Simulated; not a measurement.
**Ti: biaxial against axial strain**

Aim: for Ti, map the energy over biaxial and axial strain.

Computed with an electronic-structure code (DFT r2SCAN, scalar-relativistic, plane waves, PAW, unless a step's input says otherwise).

## Step 1: The starting structure

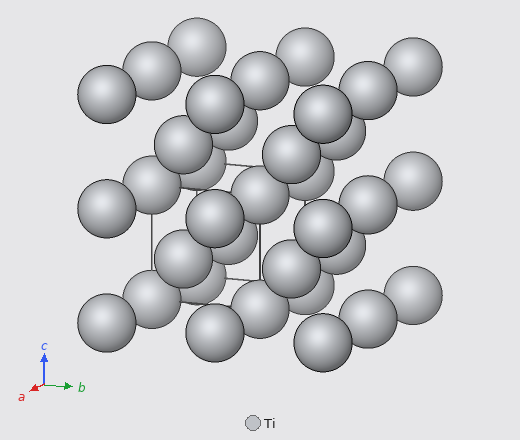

The starting structure, seen slightly off an axis (titanium light grey). 2×2×2 cells are drawn. Atoms on the faces are drawn again on the opposite ones. The cell drawn here is the conventional one.

Structure file:

```xyz
1
Lattice="-1.6410 1.6410 1.6410 1.6410 -1.6410 1.6410 1.6410 1.6410 -1.6410" Properties=species:S:1:pos:R:3 pbc="T T T"
Ti    0.0000    0.0000    0.0000
```

The cell is taken as given, not relaxed at this level.

## Step 2: The reference cell

The reference gives a free energy of -2504.2417 eV, pressure -2.82 GPa, largest force 0.000 eV/Å and gap on the mesh none (metal). It was computed beforehand with the settings of the runs below.

## Step 3: Next: biaxial against axial strain

The cell is strained by p along both x and y and by q along z, with fractional coordinates fixed.

## Step 4: At p = -0.030, q = -0.030

Contents of input.yaml:

```yaml
crystal:
  lattice:
    - [-1.59177, 1.59177, 1.59177]
    - [1.59177, -1.59177, 1.59177]
    - [1.59177, 1.59177, -1.59177]
  atoms:
    - { symbol: Ti, position: [0.0, 0.0, 0.0] }
basis:
  ecutwfc: 500
kpoints:
  mp_grid: { grid: [20, 20, 20] }
hamiltonian:
  xc: r2scan
scf:
  occupations: { method: gaussian, width: 0.15 }
output:
  forces: true
  stress: true
  eigenvalues: true
```

Started as:

```console
$ dft run input.yaml --threads 1 --pin off --max-ram 2560MiB --backend cpu --events-out ev --progress --plain --runs-dir out
```

What it wrote (excerpt; [...] marks lines left out):

```text
Warning: RAYON_NUM_THREADS=1 ignored (pool sized by the plan → 1); use --threads N
[...]
Pseudopotentials: kind: paw
Pseudopotential: Ti, paw, valence charge 12, recommended cutoff 500 eV (meta_gga), Ti.paw
Functional definition: r2SCAN
[...]
Crystal: 1 atoms, lattice volume = 16.132 Å³
Basis set: ecut = 500 eV, 381 PW (Γ), exchange–correlation on 96×96×96 points (64 copies of the dense FFT grid, shifted against one another)
Bands: 10, of which v1, the nominal top of the filled ones, is band 6 counted from 1 (5 counted from 0)
Symmetry: 48 space group operations
Space group: Im-3m (ITA 229), of the structure as read, at distance tolerance 2.5e-5 Å
k-points: 256 of 8000
[...]
SCF iter   6: F=-2504.220152 eV  HF=-2504.220152 eV  |F-HF|=1.41e-9  |Δ(HF+E_count)|=   3.73e-7  Δρ=3.94e-6  dr2=8.46e-10  dr2_τ=8.09e-11  ethr=8.33e-10  ⟨swp⟩=5.2  Hψ=11329  notcnv=0
[...]
SCF converged after 6 iterations
Free energy (F): -2504.220152 eV
[...]
E sigma→0 (E₀):  -2504.208814 eV
Entropy (-TS):   -0.022675 eV (-22.675 meV/atom)
Fermi energy:    14.322334 eV
[...]
--- Forces (eV/Å), atoms counted from 1 ---
  atom   1  Ti    -0.00000000    -0.00000000    -0.00000000
[...]
--- Stress (GPa, compression-positive) ---
        7.971110       0.000000      -0.000000
        0.000000       7.971110       0.000000
        0.000000      -0.000000       7.971110
  P = ⅓ Tr σ = 7.9711 GPa (79.711 kbar)
--- Band table (eV; the first three rows and the last of 256) ---
  k-point 0: bands = ["-44.4456", "-19.1450", "-19.1450", "-19.1450", "7.8199", "15.5344", "15.5345", "15.5345", "17.4820", "17.4820"]
[...]
```

Wall time 3.9 s (1 thread of Intel Xeon Platinum 8488C (Sapphire Rapids), shared host); peak memory 0.44 GiB.

## Step 5: At p = -0.030, q = 0.000

input.yaml, as its differences from that of step 4:

```diff
@@ -2,5 +2,5 @@
   lattice:
-    - [-1.59177, 1.59177, 1.59177]
-    - [1.59177, -1.59177, 1.59177]
-    - [1.59177, 1.59177, -1.59177]
+    - [-1.59177, 1.59177, 1.641]
+    - [1.59177, -1.59177, 1.641]
+    - [1.59177, 1.59177, -1.641]
   atoms:
```

Started as:

```console
$ dft run input.yaml --threads 1 --pin off --max-ram 2560MiB --backend cpu --events-out ev --progress --plain --runs-dir out
```

What it wrote (excerpt; [...] marks lines left out):

```text
[...]
SCF converged after 6 iterations
Free energy (F): -2504.239813 eV
[...]
E sigma→0 (E₀):  -2504.228001 eV
Entropy (-TS):   -0.023625 eV (-23.625 meV/atom)
Fermi energy:    13.824947 eV
[...]
--- Forces (eV/Å), atoms counted from 1 ---
  atom   1  Ti    -0.00000000     0.00000000     0.00000000
[...]
--- Stress (GPa, compression-positive) ---
        3.717114       0.000000       0.000000
        0.000000       3.717114       0.000000
        0.000000       0.000000       4.726686
  P = ⅓ Tr σ = 4.0536 GPa (40.536 kbar)
--- Band table (eV; the first three rows and the last of 641) ---
  k-point 0: bands = ["-45.0142", "-19.7555", "-19.7555", "-19.7537", "7.3722", "14.9250", "14.9250", "15.1737", "16.7274", "17.0161"]
[...]
```

It took 11 s on 1 thread of Intel Xeon Platinum 8488C (Sapphire Rapids), shared host; peak memory 0.51 GiB.

## Step 6: p = -0.030, q = 0.030

input.yaml, as its differences from that of step 5:

```diff
@@ -2,5 +2,5 @@
   lattice:
-    - [-1.59177, 1.59177, 1.641]
-    - [1.59177, -1.59177, 1.641]
-    - [1.59177, 1.59177, -1.641]
+    - [-1.59177, 1.59177, 1.69023]
+    - [1.59177, -1.59177, 1.69023]
+    - [1.59177, 1.59177, -1.69023]
   atoms:
```

Started as:

```console
$ dft run input.yaml --threads 1 --pin off --max-ram 2560MiB --backend cpu --events-out ev --progress --plain --runs-dir out
```

What it wrote (excerpt; [...] marks lines left out):

```text
[...]
SCF converged after 6 iterations
Free energy (F): -2504.250079 eV
[...]
E sigma→0 (E₀):  -2504.237596 eV
Entropy (-TS):   -0.024965 eV (-24.965 meV/atom)
Fermi energy:    13.360787 eV
[...]
--- Forces (eV/Å), atoms counted from 1 ---
  atom   1  Ti    -0.00000000     0.00000000    -0.00000000
[...]
--- Stress (GPa, compression-positive) ---
        0.011480       0.000000      -0.000000
        0.000000       0.011480      -0.000000
       -0.000000       0.000000       1.952834
  P = ⅓ Tr σ = 0.6586 GPa (6.586 kbar)
--- Band table (eV; the first three rows and the last of 641) ---
  k-point 0: bands = ["-45.5593", "-20.3371", "-20.3371", "-20.3331", "6.9547", "14.3613", "14.3613", "14.8237", "16.0110", "16.5420"]
[...]
```

It took 13 s on 1 thread of Intel Xeon Platinum 8488C (Sapphire Rapids), shared host; peak memory 0.51 GiB.

## Step 7: p = 0.000, q = -0.030

input.yaml, as its differences from that of step 6:

```diff
@@ -2,5 +2,5 @@
   lattice:
-    - [-1.59177, 1.59177, 1.69023]
-    - [1.59177, -1.59177, 1.69023]
-    - [1.59177, 1.59177, -1.69023]
+    - [-1.641, 1.641, 1.59177]
+    - [1.641, -1.641, 1.59177]
+    - [1.641, 1.641, -1.59177]
   atoms:
```

Started as:

```console
$ dft run input.yaml --threads 1 --pin off --max-ram 2560MiB --backend cpu --events-out ev --progress --plain --runs-dir out
```

What it wrote (excerpt; [...] marks lines left out):

```text
Warning: RAYON_NUM_THREADS=1 ignored (pool sized by the plan → 1); use --threads N
[...]
[... 3 set-up lines as earlier in the session ...]
[...]
Crystal: 1 atoms, lattice volume = 17.146 Å³
Basis set: ecut = 500 eV, 429 PW (Γ), exchange–correlation on 96×96×96 points (64 copies of the dense FFT grid, shifted against one another)
[...]
Fermi energy:    13.337621 eV
[...]
--- Forces (eV/Å), atoms counted from 1 ---
  atom   1  Ti    -0.00000000     0.00000000     0.00000000
[...]
--- Stress (GPa, compression-positive) ---
        0.896473      -0.000000       0.000000
       -0.000000       0.896473       0.000000
        0.000000      -0.000000      -0.397227
  P = ⅓ Tr σ = 0.4652 GPa (4.652 kbar)
--- Band table (eV; the first three rows and the last of 641) ---
  k-point 0: bands = ["-45.5704", "-20.3496", "-20.3475", "-20.3475", "6.9425", "14.3212", "14.5730", "14.5730", "16.1383", "16.4309"]
[...]
```

Wall time 13 s (1 thread of Intel Xeon Platinum 8488C (Sapphire Rapids), shared host); peak memory 0.52 GiB.

## Step 8: Point p = 0.000, q = 0.030

input.yaml, as its differences from that of step 7:

```diff
@@ -2,5 +2,5 @@
   lattice:
-    - [-1.641, 1.641, 1.59177]
-    - [1.641, -1.641, 1.59177]
-    - [1.641, 1.641, -1.59177]
+    - [-1.641, 1.641, 1.69023]
+    - [1.641, -1.641, 1.69023]
+    - [1.641, 1.641, -1.69023]
   atoms:
@@ -19 +19,5 @@
   eigenvalues: true
+  write_density: true
+  write_potential: true
+  elf: true
+  volumetric_format: npy
```

Started as:

```console
$ dft run input.yaml --threads 1 --pin off --max-ram 2560MiB --backend cpu --events-out ev --progress --plain --runs-dir out
```

What it wrote (excerpt; [...] marks lines left out):

```text
[...]
SCF converged after 6 iterations
Free energy (F): -2504.228853 eV
[...]
E sigma→0 (E₀):  -2504.215270 eV
Entropy (-TS):   -0.027166 eV (-27.166 meV/atom)
Fermi energy:    12.414400 eV
[...]
--- Forces (eV/Å), atoms counted from 1 ---
  atom   1  Ti    -0.00000000    -0.00000000     0.00000000
[...]
--- Stress (GPa, compression-positive) ---
       -6.018518       0.000000       0.000000
        0.000000      -6.018518       0.000000
        0.000000       0.000000      -4.877757
  P = ⅓ Tr σ = -5.6383 GPa (-56.383 kbar)
--- Band table (eV; the first three rows and the last of 641) ---
  k-point 0: bands = ["-46.6327", "-21.4742", "-21.4742", "-21.4712", "6.1453", "13.4289", "13.4289", "13.6470", "15.0443", "15.2941"]
[...]
```

Wall time 14 s (1 thread of Intel Xeon Platinum 8488C (Sapphire Rapids), shared host); peak memory 0.5 GiB.

The maps below are laid out on this run's own conventional cell (a, b, c = 3.282, 3.282, 3.380 Å).

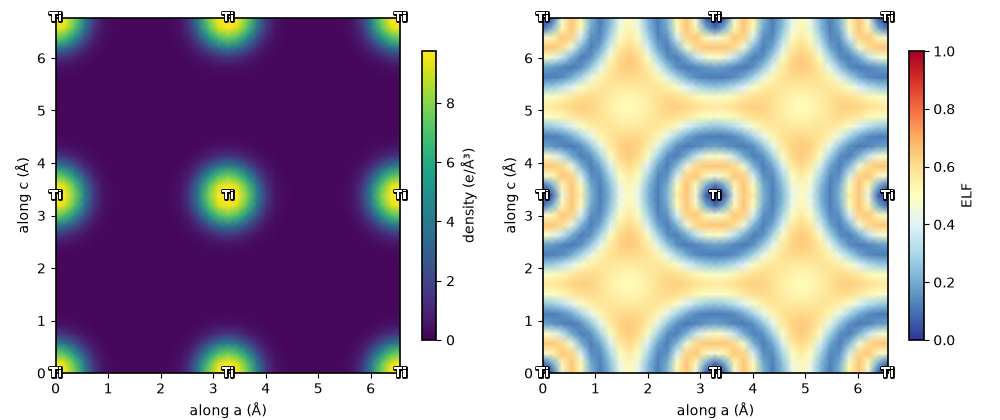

Density (left) and ELF (right) in a lattice plane of the grid's cell (edges 3.28 and 3.38 Å, at 0.000 of the third edge), which holds Ti. Only atoms in the plane are labelled. Both are smooth fields of the valence electrons: close to the nuclei they are not physical.

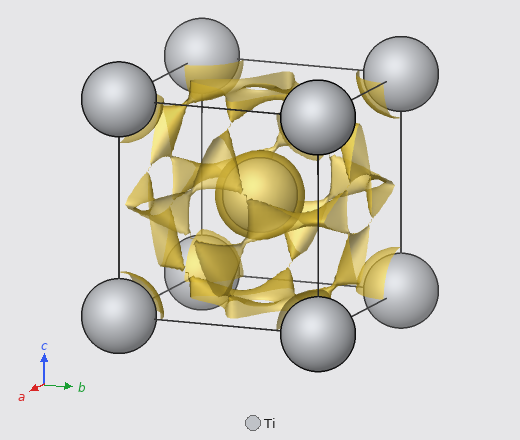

Surface of ELF = 0.58, drawn in one cell.

Outside the cores ELF peaks at 0.64 between the atoms, 1.8 Å from Ti.

## Step 9: Point p = 0.030, q = -0.030

Contents of input.yaml:

```yaml
crystal:
  lattice:
    - [-1.69023, 1.69023, 1.59177]
    - [1.69023, -1.69023, 1.59177]
    - [1.69023, 1.69023, -1.59177]
  atoms:
    - { symbol: Ti, position: [0.0, 0.0, 0.0] }
basis:
  ecutwfc: 500
kpoints:
  mp_grid: { grid: [20, 20, 20] }
hamiltonian:
  xc: r2scan
scf:
  occupations: { method: gaussian, width: 0.15 }
output:
  forces: true
  stress: true
  eigenvalues: true
```

Started as:

```console
$ dft run input.yaml --threads 1 --pin off --max-ram 2560MiB --backend cpu --events-out ev --progress --plain --runs-dir out
```

What it wrote (excerpt; [...] marks lines left out):

```text
Warning: RAYON_NUM_THREADS=1 ignored (pool sized by the plan → 1); use --threads N
[...]
[... 3 set-up lines as earlier in the session ...]
[...]
Crystal: 1 atoms, lattice volume = 18.190 Å³
Basis set: ecut = 500 eV, 441 PW (Γ), exchange–correlation on 96×96×96 points (64 copies of the dense FFT grid, shifted against one another)
[...]
Fermi energy:    12.433009 eV
[...]
--- Forces (eV/Å), atoms counted from 1 ---
  atom   1  Ti    -0.00000000     0.00000000     0.00000000
[...]
--- Stress (GPa, compression-positive) ---
       -4.736198       0.000000       0.000000
        0.000000      -4.736198      -0.000000
       -0.000000       0.000000      -7.083640
  P = ⅓ Tr σ = -5.5187 GPa (-55.187 kbar)
--- Band table (eV; the first three rows and the last of 641) ---
  k-point 0: bands = ["-46.6209", "-21.4628", "-21.4585", "-21.4585", "6.1567", "13.2114", "13.6842", "13.6842", "14.8916", "15.4354"]
[...]
```

Wall time 11 s (1 thread of Intel Xeon Platinum 8488C (Sapphire Rapids), shared host); peak memory 0.51 GiB.

## Step 10: p = 0.030, q = 0.000

input.yaml, as its differences from that of step 9:

```diff
@@ -2,5 +2,5 @@
   lattice:
-    - [-1.69023, 1.69023, 1.59177]
-    - [1.69023, -1.69023, 1.59177]
-    - [1.69023, 1.69023, -1.59177]
+    - [-1.69023, 1.69023, 1.641]
+    - [1.69023, -1.69023, 1.641]
+    - [1.69023, 1.69023, -1.641]
   atoms:
```

Started as:

```console
$ dft run input.yaml --threads 1 --pin off --max-ram 2560MiB --backend cpu --events-out ev --progress --plain --runs-dir out
```

What it wrote (excerpt; [...] marks lines left out):

```text
[...]
SCF converged after 6 iterations
Free energy (F): -2504.205312 eV
[...]
E sigma→0 (E₀):  -2504.191214 eV
Entropy (-TS):   -0.028196 eV (-28.196 meV/atom)
Fermi energy:    11.977334 eV
[...]
--- Forces (eV/Å), atoms counted from 1 ---
  atom   1  Ti    -0.00000000    -0.00000000    -0.00000000
[...]
--- Stress (GPa, compression-positive) ---
       -7.749715      -0.000000       0.000000
       -0.000000      -7.749715      -0.000000
        0.000000       0.000000      -9.108569
  P = ⅓ Tr σ = -8.2027 GPa (-82.027 kbar)
--- Band table (eV; the first three rows and the last of 641) ---
  k-point 0: bands = ["-47.1396", "-22.0089", "-22.0051", "-22.0051", "5.7756", "12.8849", "13.1056", "13.1056", "14.5125", "14.7662"]
[...]
```

Wall time 12 s (1 thread of Intel Xeon Platinum 8488C (Sapphire Rapids), shared host); peak memory 0.52 GiB.

## Step 11: Point p = 0.030, q = 0.030

input.yaml, as its differences from that of step 10:

```diff
@@ -2,5 +2,5 @@
   lattice:
-    - [-1.69023, 1.69023, 1.641]
-    - [1.69023, -1.69023, 1.641]
-    - [1.69023, 1.69023, -1.641]
+    - [-1.69023, 1.69023, 1.69023]
+    - [1.69023, -1.69023, 1.69023]
+    - [1.69023, 1.69023, -1.69023]
   atoms:
```

Started as:

```console
$ dft run input.yaml --threads 1 --pin off --max-ram 2560MiB --backend cpu --events-out ev --progress --plain --runs-dir out
```

What it wrote (excerpt; [...] marks lines left out):

```text
[...]
SCF converged after 6 iterations
Free energy (F): -2504.170773 eV
[...]
E sigma→0 (E₀):  -2504.156058 eV
Entropy (-TS):   -0.029430 eV (-29.430 meV/atom)
Fermi energy:    11.549941 eV
[...]
--- Forces (eV/Å), atoms counted from 1 ---
  atom   1  Ti    -0.00000000     0.00000000     0.00000000
[...]
--- Stress (GPa, compression-positive) ---
      -10.514904       0.000000       0.000000
        0.000000     -10.514904       0.000000
       -0.000000      -0.000000     -10.514904
  P = ⅓ Tr σ = -10.5149 GPa (-105.149 kbar)
--- Band table (eV; the first three rows and the last of 256) ---
  k-point 0: bands = ["-47.6331", "-22.5237", "-22.5237", "-22.5237", "5.4202", "12.5709", "12.5709", "12.5709", "14.1301", "14.1301"]
[...]
```

Run time: 7.2 s. Hardware: 1 thread of Intel Xeon Platinum 8488C (Sapphire Rapids), shared host; peak memory 0.44 GiB.

## Step 12: p = -0.030, q = -0.015

input.yaml, as its differences from that of step 11:

```diff
@@ -2,5 +2,5 @@
   lattice:
-    - [-1.69023, 1.69023, 1.69023]
-    - [1.69023, -1.69023, 1.69023]
-    - [1.69023, 1.69023, -1.69023]
+    - [-1.59177, 1.59177, 1.616385]
+    - [1.59177, -1.59177, 1.616385]
+    - [1.59177, 1.59177, -1.616385]
   atoms:
```

Started as:

```console
$ dft run input.yaml --threads 1 --pin off --max-ram 2560MiB --backend cpu --events-out ev --progress --plain --runs-dir out
```

What it wrote (excerpt; [...] marks lines left out):

```text
[...]
SCF converged after 6 iterations
Free energy (F): -2504.231245 eV
[...]
E sigma→0 (E₀):  -2504.219673 eV
Entropy (-TS):   -0.023144 eV (-23.144 meV/atom)
Fermi energy:    14.069180 eV
[...]
--- Forces (eV/Å), atoms counted from 1 ---
  atom   1  Ti     0.00000000     0.00000000     0.00000000
[...]
--- Stress (GPa, compression-positive) ---
        5.769307      -0.000000      -0.000000
       -0.000000       5.769307       0.000000
        0.000000       0.000000       6.296823
  P = ⅓ Tr σ = 5.9451 GPa (59.451 kbar)
--- Band table (eV; the first three rows and the last of 641) ---
  k-point 0: bands = ["-44.7331", "-19.4541", "-19.4541", "-19.4533", "7.5920", "15.2237", "15.2237", "15.3526", "17.0997", "17.2501"]
[...]
```

It took 11 s on 1 thread of Intel Xeon Platinum 8488C (Sapphire Rapids), shared host; peak memory 0.51 GiB.

## Step 13: Point p = -0.030, q = 0.015

input.yaml, as its differences from that of step 12:

```diff
@@ -2,5 +2,5 @@
   lattice:
-    - [-1.59177, 1.59177, 1.616385]
-    - [1.59177, -1.59177, 1.616385]
-    - [1.59177, 1.59177, -1.616385]
+    - [-1.59177, 1.59177, 1.665615]
+    - [1.59177, -1.59177, 1.665615]
+    - [1.59177, 1.59177, -1.665615]
   atoms:
```

Started as:

```console
$ dft run input.yaml --threads 1 --pin off --max-ram 2560MiB --backend cpu --events-out ev --progress --plain --runs-dir out
```

What it wrote (excerpt; [...] marks lines left out):

```text
[...]
SCF converged after 6 iterations
Free energy (F): -2504.246025 eV
[...]
E sigma→0 (E₀):  -2504.233905 eV
Entropy (-TS):   -0.024240 eV (-24.240 meV/atom)
Fermi energy:    13.589101 eV
[...]
--- Forces (eV/Å), atoms counted from 1 ---
  atom   1  Ti    -0.00000000     0.00000000     0.00000000
[...]
--- Stress (GPa, compression-positive) ---
        1.804739      -0.000000       0.000000
       -0.000000       1.804739       0.000000
        0.000000       0.000000       3.273392
  P = ⅓ Tr σ = 2.2943 GPa (22.943 kbar)
--- Band table (eV; the first three rows and the last of 641) ---
  k-point 0: bands = ["-45.2896", "-20.0497", "-20.0497", "-20.0469", "7.1598", "14.6378", "14.6378", "14.9975", "16.3646", "16.7800"]
[...]
```

It took 14 s on 1 thread of Intel Xeon Platinum 8488C (Sapphire Rapids), shared host; peak memory 0.5 GiB.

## Step 14: Point p = -0.015, q = -0.030

Contents of input.yaml:

```yaml
crystal:
  lattice:
    - [-1.616385, 1.616385, 1.59177]
    - [1.616385, -1.616385, 1.59177]
    - [1.616385, 1.616385, -1.59177]
  atoms:
    - { symbol: Ti, position: [0.0, 0.0, 0.0] }
basis:
  ecutwfc: 500
kpoints:
  mp_grid: { grid: [20, 20, 20] }
hamiltonian:
  xc: r2scan
scf:
  occupations: { method: gaussian, width: 0.15 }
output:
  forces: true
  stress: true
  eigenvalues: true
  write_density: true
  write_potential: true
  elf: true
  volumetric_format: npy
```

Started as:

```console
$ dft run input.yaml --threads 1 --pin off --max-ram 2560MiB --backend cpu --events-out ev --progress --plain --runs-dir out
```

What it wrote (excerpt; [...] marks lines left out):

```text
[...]
SCF converged after 6 iterations
Free energy (F): -2504.239113 eV
[...]
E sigma→0 (E₀):  -2504.227253 eV
Entropy (-TS):   -0.023719 eV (-23.719 meV/atom)
Fermi energy:    13.818700 eV
[...]
--- Forces (eV/Å), atoms counted from 1 ---
  atom   1  Ti    -0.00000000     0.00000000     0.00000000
[...]
--- Stress (GPa, compression-positive) ---
        4.200258       0.000000      -0.000000
        0.000000       4.200258       0.000000
        0.000000       0.000000       3.614880
  P = ⅓ Tr σ = 4.0051 GPa (40.051 kbar)
--- Band table (eV; the first three rows and the last of 641) ---
  k-point 0: bands = ["-45.0173", "-19.7589", "-19.7582", "-19.7582", "7.3688", "14.9143", "15.0441", "15.0441", "16.7980", "16.9494"]
[...]
```

Wall time 20 s (1 thread of Intel Xeon Platinum 8488C (Sapphire Rapids), shared host); peak memory 0.5 GiB.

Axes a, b and c in the maps are those of this run's conventional cell (a, b, c = 3.233, 3.233, 3.184 Å).

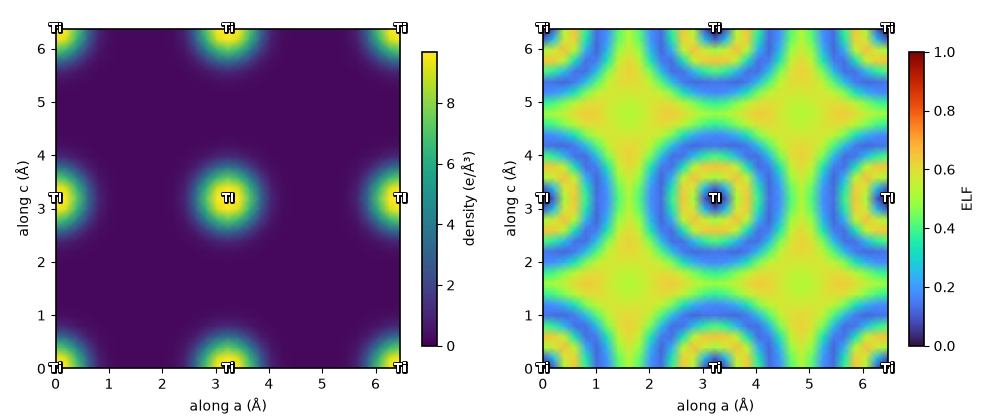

Density (left) and ELF (right) in a lattice plane of the grid's cell (edges 3.23 and 3.18 Å, at 0.000 of the third edge), which holds Ti. Only atoms in the plane are labelled. Both are smooth fields of the valence electrons: close to the nuclei they are not physical.

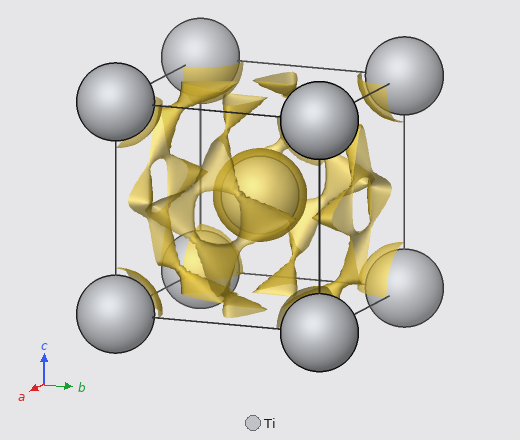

Surface of ELF = 0.57, drawn in one cell.

Maxima of ELF outside the ion cores: 0.63 between the atoms, 1.8 Å from Ti.

## Step 15: At p = -0.015, q = 0.000

Contents of input.yaml:

```yaml
crystal:
  lattice:
    - [-1.616385, 1.616385, 1.641]
    - [1.616385, -1.616385, 1.641]
    - [1.616385, 1.616385, -1.641]
  atoms:
    - { symbol: Ti, position: [0.0, 0.0, 0.0] }
basis:
  ecutwfc: 500
kpoints:
  mp_grid: { grid: [20, 20, 20] }
hamiltonian:
  xc: r2scan
scf:
  occupations: { method: gaussian, width: 0.15 }
output:
  forces: true
  stress: true
  eigenvalues: true
```

Started as:

```console
$ dft run input.yaml --threads 1 --pin off --max-ram 2560MiB --backend cpu --events-out ev --progress --plain --runs-dir out
```

What it wrote (excerpt; [...] marks lines left out):

```text
[...]
SCF converged after 6 iterations
Free energy (F): -2504.246065 eV
[...]
E sigma→0 (E₀):  -2504.233687 eV
Entropy (-TS):   -0.024755 eV (-24.755 meV/atom)
Fermi energy:    13.331471 eV
[...]
--- Forces (eV/Å), atoms counted from 1 ---
  atom   1  Ti     0.00000000     0.00000000     0.00000000
[...]
--- Stress (GPa, compression-positive) ---
        0.233002      -0.000000      -0.000000
       -0.000000       0.233002       0.000000
       -0.000000       0.000000       0.782398
  P = ⅓ Tr σ = 0.4161 GPa (4.161 kbar)
--- Band table (eV; the first three rows and the last of 641) ---
  k-point 0: bands = ["-45.5731", "-20.3518", "-20.3518", "-20.3507", "6.9393", "14.4421", "14.4421", "14.5628", "16.2168", "16.3565"]
[...]
```

It took 13 s on 1 thread of Intel Xeon Platinum 8488C (Sapphire Rapids), shared host; peak memory 0.51 GiB.

(Part 1 of 2 ends here.)
